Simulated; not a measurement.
**Zn₁₆Se₈S₇ (charge +1): geometry relaxation (part 1 of 3)**

- system: Zn₁₆Se₈S₇ (defect cell, 31 atoms in the cell, total charge +1)
- method: DFT PBE, scalar-relativistic, plane waves, PAW, spin-polarised

The structure derives from a Materials Project entry. It belongs to a series of runs on one base structure; here: S vacancy (site b), charge +1, atoms relaxed at the host's cell.

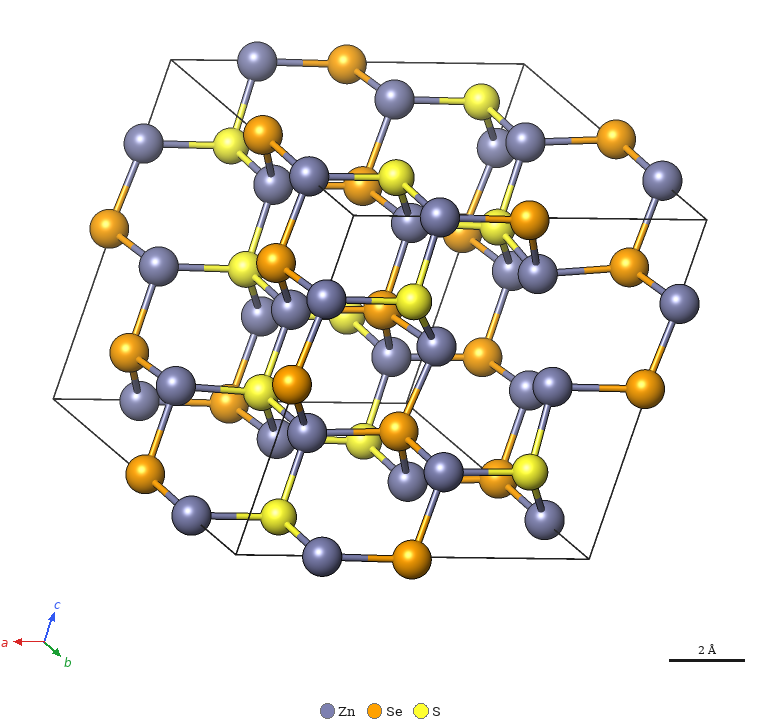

**Figure 1.** The structure as given in the input (ball-and-stick view of the cell of the calculation, seen at an oblique angle). Near neighbours in the crystal (not all of them lie inside the picture): Zn has 2 S at 2.38 to 2.41 Å and 2 Se at 2.46 to 2.49 Å; Zn has 1 S at 2.41 Å and 2 Se at 2.50 Å; Se has 4 Zn at 2.46 to 2.50 Å; S has 4 Zn at 2.38 to 2.41 Å.

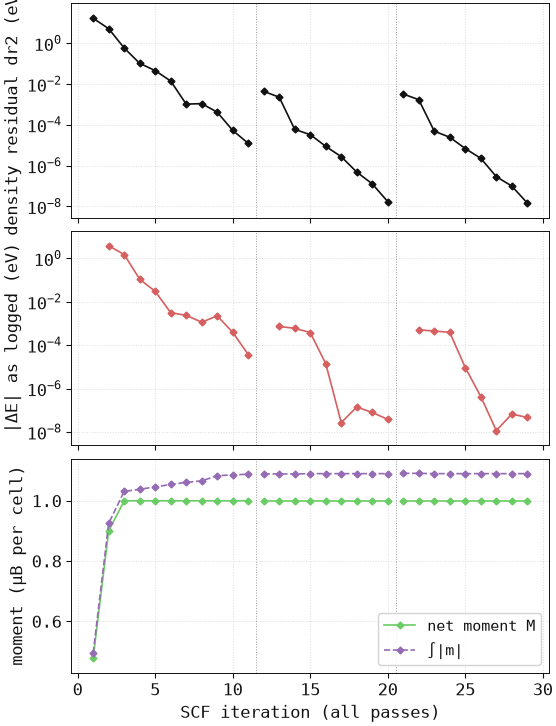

**Figure 2.** Convergence of the self-consistent field: density residual dr2, size of the energy change and magnetic moment against the SCF iteration. The dotted lines part the SCF passes of the relaxation: geometry steps, rejected trials and re-solves on a re-selected basis. The passes take 11, 9 and 9 iterations. The net moment goes from 0.5 to 1.0 μB per cell.

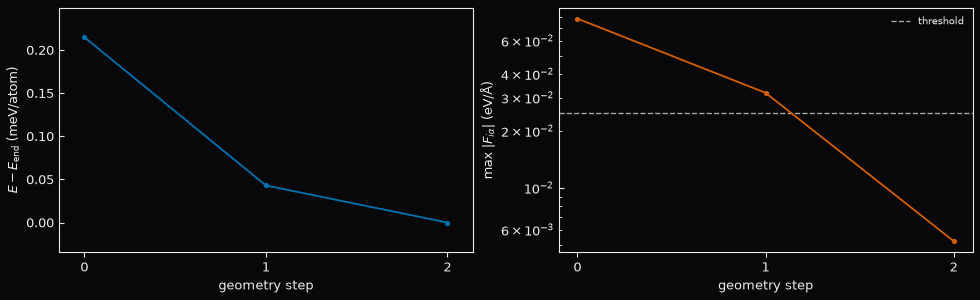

**Figure 3.** Progress of the relaxation, step by step (the first geometry is step 0 here and step 1 in the log).

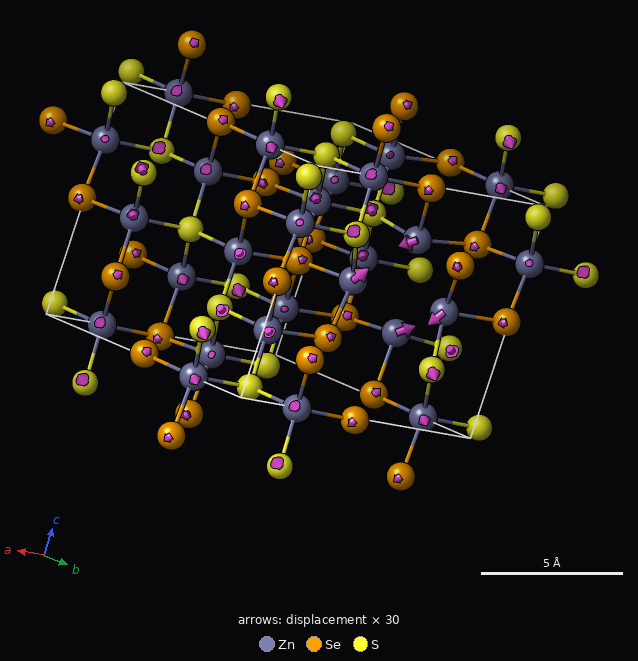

**Figure 4.** The starting structure with the displacements as pink arrows, magnified 30 times (ball-and-stick view of the cell of the calculation, with bonded neighbours outside it, seen at an oblique angle). The energy falls by 0.2 meV per atom in 2 geometry steps. The largest force component goes from 0.079 to 0.0052 eV/Å. The largest moves, 0.027 Å, are those of Zn7, Zn8, Zn9 and Zn11. By element the largest moves are Zn 0.027 Å, S 0.020 Å, Se 0.012 Å. The cell doesn't change. Among the contacts that change: Zn12–S27 2.407 → 2.396 Å, Zn11–Se17 2.498 → 2.506 Å, Zn10–Se20 2.463 → 2.471 Å, Zn12–S30 2.395 → 2.389 Å. (Atoms are counted from 1 in the order of the input.)

The input that produced these results follows, with the program's output.

## The input
```yaml
crystal:
  lattice:
    - [0.0, 7.9005678394, -5.5866697388]
    - [-7.9005678394, 0.0, 5.5866697388]
    - [7.9005678394, 0.0, 5.5866697388]
  atoms:
    - { symbol: Zn, position: [0.5020279261, 0.2568400715, 0.0068400715] }
    - { symbol: Zn, position: [-0.0020279261, 0.0048121455, 0.7548121455] }
    - { symbol: Zn, position: [0.4987101629, 0.5024584361, 0.7555775383] }
    - { symbol: Zn, position: [0.4987101629, 0.0055775383, 0.2524584361] }
    - { symbol: Zn, position: [0.0012898371, 0.7568673755, 0.0037482733] }
    - { symbol: Zn, position: [0.0012898371, 0.2537482733, 0.5068673755] }
    - { symbol: Zn, position: [0.4780242893, 0.7601123837, 0.5101123837], spin: 0.25 }
    - { symbol: Zn, position: [0.0219757107, 0.5320880944, 0.2820880944], spin: 0.25 }
    - { symbol: Zn, position: [0.25, 0.7398876163, 0.7179119056], spin: 0.25 }
    - { symbol: Zn, position: [0.7468808978, 0.4944224617, 0.4931326245] }
    - { symbol: Zn, position: [0.25, 0.9679119056, 0.4898876163], spin: 0.25 }
    - { symbol: Zn, position: [0.25, 0.4951878545, 0.9931599285] }
    - { symbol: Zn, position: [0.7531191022, 0.2462517267, 0.7475415639] }
    - { symbol: Zn, position: [0.7468808978, 0.7431326245, 0.2444224617] }
    - { symbol: Zn, position: [0.25, 0.2431599285, 0.2451878545] }
    - { symbol: Zn, position: [0.7531191022, 0.9975415639, 0.9962517267] }
    - { symbol: Se, position: [0.004659726, -0.0054527236, 0.498807783] }
    - { symbol: Se, position: [0.4957394934, 0.751192217, 0.2558519429] }
    - { symbol: Se, position: [0.0042605066, 0.2601124496, 0.2554527236] }
    - { symbol: Se, position: [0.004659726, 0.748807783, 0.7445472764] }
    - { symbol: Se, position: [0.4957394934, 0.5058519429, 0.501192217] }
    - { symbol: Se, position: [0.495340274, -0.0058519429, -0.0101124496] }
    - { symbol: Se, position: [0.0042605066, 0.5054527236, 0.0101124496] }
    - { symbol: Se, position: [0.495340274, 0.2398875504, 0.7441480571] }
    - { symbol: S, position: [0.7552347575, 0.5032989688, 0.2532989688] }
    - { symbol: S, position: [0.25, -0.0032989688, 0.2519357887] }
    - { symbol: S, position: [0.25, 0.5019357887, 0.7467010312] }
    - { symbol: S, position: [0.75, 0.25, 0.5] }
    - { symbol: S, position: [0.75, 0.75, 0.0] }
    - { symbol: S, position: [0.25, 0.25, 0.0] }
    - { symbol: S, position: [0.7447652425, -0.0019357887, 0.7480642113] }
  host:
    lattice:
      - [3.9502839197, 0.0, 0.0]
      - [0.0, 3.9502839197, 0.0]
      - [0.0, 0.0, 5.5866697388]
    atoms:
      - { symbol: Zn, position: [0.5, 0.0, 0.7630671557] }
      - { symbol: Zn, position: [0.0, 0.5, 0.2369328443] }
      - { symbol: Se, position: [0.0, 0.0, 0.5] }
      - { symbol: S, position: [0.5, 0.5, 0.0] }
total_charge: 1
basis:
  ecutwfc: 420
  xc_grid: 2
kpoints:
  mp_grid: { grid: [1, 1, 1], shift: [0.0, 0.0, 0.0] }
hamiltonian:
  xc: pbe
scf:
  occupations: { method: gaussian, width: 0.01 }
output:
  forces: true
  stress: false
  eigenvalues: true
  populations: true
  charged_corrections:
    defect_position: [0.25, 0.75, 0.5]
    epsilon: [[10.1236, 0.0, 0.0], [0.0, 10.1236, 0.0], [0.0, 0.0, 10.0898]]
magnetization:
  spin_polarized: true
relax:
  adjacent_minimum: "off"
  f_tol: 0.025
  max_steps: 45
```

Launched with:
```bash
dft run input.yaml --threads 4 --pin off --max-ram 8192MiB --backend cpu --events-out ev --progress --plain --runs-dir out
```

## What the program printed
```
Engine: dft, aarch64-unknown-linux-gnu
Pseudopotentials: kind: paw
Pseudopotential: Zn, paw, valence charge 12, recommended cutoff 420 eV (normal), Zn.paw
Pseudopotential: Se, paw, valence charge 16, recommended cutoff 420 eV (normal), Se.paw
Pseudopotential: S, paw, valence charge 6, recommended cutoff 420 eV (normal), S.paw
Functional definition: PBE
  parameter kappa = 0.804
  parameter beta = 0.06672455060314922
  exchange = pbe_x(kappa = kappa, mu = beta*pi^2/3)
  correlation = pbe_c(beta = beta)
Crystal: 31 atoms, lattice volume = 697.428 Å³
Basis set: ecut = 420 eV, 13571 PW (Γ), exchange–correlation on 144×144×144 points (8 copies of the dense FFT grid, shifted against one another)
Bands: 218, of which v1, the nominal top of the filled ones, is band 181 counted from 1 (180 counted from 0)
Symmetry: 8 space group operations
Space group: I-42m (ITA 121), of the structure as read, at distance tolerance 8.9e-5 Å
Magnetic group: BNS 121.327 (UNI 987), of the structure as read, at distance tolerance 8.9e-5 Å
k-points: 1
Non-local potential: Zn, projectors of the file, l = 0: 2, l = 1: 2, l = 2: 3, l = 3: 1
Non-local potential: Se, projectors of the file, l = 0: 2, l = 1: 2, l = 2: 3, l = 3: 1
Non-local potential: S, projectors of the file, l = 0: 2, l = 1: 2, l = 2: 2
PAW form: soft (Blöchl's): semilocal exchange-correlation on the pseudo side does not see the compensation charge
PAW one-centre angular grid: Zn, 590 points (default); XC on 64 Gauss nodes
PAW one-centre angular grid: Se, 590 points (default); XC on 64 Gauss nodes
PAW one-centre angular grid: S, 110 points (default); XC on 64 Gauss nodes
Initial density: superposition of atomic densities (chi_scale 0.1, normalization cell, long waves kept (reshape's long-wave potential 0.12 eV rms))
Starting moments: Σ|m| = 1 μB on 4 of 31 sites
Initial wavefunctions: pseudopotential atomic-orbital guess
Functional: x = pbe(κ = 0.804, μ = 0.2195149727645171), c = pbe(β = 0.06672455060314922)
SCF iter   1: F=—  HF=-103202.690581 eV  |F-HF|=—  |Δ(HF+E_count)|=         —  Δρ=3.38e-2 (↑2.67e-2 ↓3.38e-2)  dr2=1.67e1  dr2_m=4.71e-1  M=0.478 μB ∫|m|=0.495 μB  β_m=0.30  ethr=3.10e-3  ⟨swp⟩=6.0  Hψ=1774  notcnv=0  defer=16
preconditioner: auto → Resta (q_TF=auto, 2.445 Å⁻¹)  ε∞=5.2  [insulator: Δε(μ)=2.212 eV  Ē_g=11.480 eV  σ=0.010 eV  W_gap=0.63  n_scr=176 (ndim 8)  ℏωp=23.6 eV  f_vac=0.022  D(μ)=166.73/eV (n_scr^D=3366)  ε∞_Penn≈5.2]
spin=Collinear: Resta preconditioning applied to the charge; magnetization (m = ρ↑ − ρ↓) channel mixes plain (no charge-response kernel on spin).
SCF iter   2: F=—  HF=-103198.908141 eV  |F-HF|=—  |Δ(HF+E_count)|=    3.78e0  Δρ=1.83e-2 (↑1.45e-2 ↓1.83e-2)  dr2=5.17e0  dr2_m=2.37e-1  M=0.900 μB ∫|m|=0.925 μB  β_m=0.30  ethr=3.10e-3  ⟨swp⟩=2.0  Hψ=766  notcnv=0  defer=62
SCF iter   3: F=—  HF=-103197.405580 eV  |F-HF|=—  |Δ(HF+E_count)|=    1.50e0  Δρ=6.66e-3 (↑6.46e-3 ↓6.66e-3)  dr2=5.84e-1  dr2_m=1.18e-1  M=1.000 μB ∫|m|=1.031 μB  β_m=0.30  ethr=1.43e-3  ⟨swp⟩=2.0  Hψ=684  notcnv=0  defer=62
SCF iter   4: F=—  HF=-103197.296833 eV  |F-HF|=—  |Δ(HF+E_count)|=   1.09e-1  Δρ=3.86e-3 (↑3.86e-3 ↓3.29e-3)  dr2=1.03e-1  dr2_m=6.11e-2  M=1.000 μB ∫|m|=1.038 μB  β_m=0.30  ethr=1.62e-4  ⟨swp⟩=2.0  Hψ=766  notcnv=0  defer=62
SCF iter   5: F=—  HF=-103197.326975 eV  |F-HF|=—  |Δ(HF+E_count)|=   3.01e-2  Δρ=3.21e-3 (↑3.21e-3 ↓2.25e-3)  dr2=4.55e-2  dr2_m=3.09e-2  M=1.000 μB ∫|m|=1.046 μB  β_m=0.30  ethr=2.85e-5  ⟨swp⟩=2.0  Hψ=645  notcnv=0  defer=62
SCF iter   6: F=—  HF=-103197.323842 eV  |F-HF|=—  |Δ(HF+E_count)|=   3.13e-3  Δρ=2.04e-3 (↑2.04e-3 ↓1.55e-3)  dr2=1.40e-2  dr2_m=1.58e-2  M=1.000 μB ∫|m|=1.054 μB  β_m=0.30  ethr=1.26e-5  ⟨swp⟩=2.0  Hψ=406  notcnv=0  defer=62
SCF iter   7: F=—  HF=-103197.321490 eV  |F-HF|=—  |Δ(HF+E_count)|=   2.35e-3  Δρ=1.21e-3 (↑1.08e-3 ↓1.21e-3)  dr2=1.03e-3  dr2_m=8.04e-3  M=1.000 μB ∫|m|=1.061 μB  β_m=0.30  ethr=3.89e-6  ⟨swp⟩=2.0  Hψ=748  notcnv=0  defer=62
Mixer restart at iter 7: flushing history
spin-set hold released at iteration 7 (site moments contracting): the magnetisation degrees of freedom join the quasi-Newton model from the next iteration; the mixer history was flushed
SCF iter   8: F=—  HF=-103197.322633 eV  |F-HF|=—  |Δ(HF+E_count)|=   1.14e-3  Δρ=9.29e-4 (↑7.43e-4 ↓9.29e-4)  dr2=1.09e-3  dr2_m=4.11e-3  M=1.000 μB ∫|m|=1.066 μB  β_m=0.64  ethr=2.85e-7  ⟨swp⟩=2.0  Hψ=732  notcnv=0  defer=62
SCF iter   9: F=—  HF=-103197.324860 eV  |F-HF|=—  |Δ(HF+E_count)|=   2.23e-3  Δρ=1.90e-4 (↑1.90e-4 ↓1.62e-4)  dr2=4.16e-4  dr2_m=2.47e-5  M=1.000 μB ∫|m|=1.083 μB  β_m=0.54  ethr=2.85e-7  ⟨swp⟩=2.0  Hψ=748  notcnv=0  defer=62
SCF iter  10: F=—  HF=-103197.324470 eV  |F-HF|=—  |Δ(HF+E_count)|=   3.90e-4  Δρ=4.88e-5 (↑4.88e-5 ↓3.36e-5)  dr2=5.30e-5  dr2_m=2.63e-6  M=1.000 μB ∫|m|=1.086 μB  β_m=0.61  ethr=1.15e-7  ⟨swp⟩=2.0  Hψ=690  notcnv=0  defer=62
SCF iter  11: F=-103197.324529 eV  HF=-103197.324507 eV  |F-HF|=2.21e-5  |Δ(HF+E_count)|=   3.67e-5  Δρ=2.02e-5 (↑1.82e-5 ↓2.02e-5)  dr2=1.23e-5  dr2_m=5.92e-7  M=1.000 μB ∫|m|=1.088 μB  ethr=4.33e-9  ⟨swp⟩=11.5  Hψ=2200  notcnv=0
SCF 1 converged in 11 iterations: F = -103197.324529 eV  dr2 = 1.23e-5
  greatest PAW one-centre occupation: 1.000 electrons in one spin orbital (limit 2), on the Se atom at site 16 (counted from 0), in its partial waves of l = 2
relax step   1: F+E_penalty+E_count = -103197.32452877 eV  Δ(F+E_penalty+E_count) = +0.000e0 eV  max|allowed force component| = 7.864e-2 eV/Å  Δτ_max = 0.0000 Å  (11 SCF iters, dr2 threshold 1.56e-5 eV, accepted)
Initial density: handed on by an earlier stage of this run
Starting moments: Σ|m| = 1 μB on 4 of 31 sites; this step starts from the density that it was given
Initial wavefunctions: those handed on with the density
iter 1 solved again at ethr=1.22e-6 eV; its pass at ethr=3.10e-3 eV (dr2=4.40e-3 eV) is discarded
```

Cost: the PBE relaxation behind this (31 atoms in its input) took 28 s of wall time on 4 threads of Arm Neoverse V1, with a peak memory of 1.3 GiB. The machine was shared, and the program was a development build.
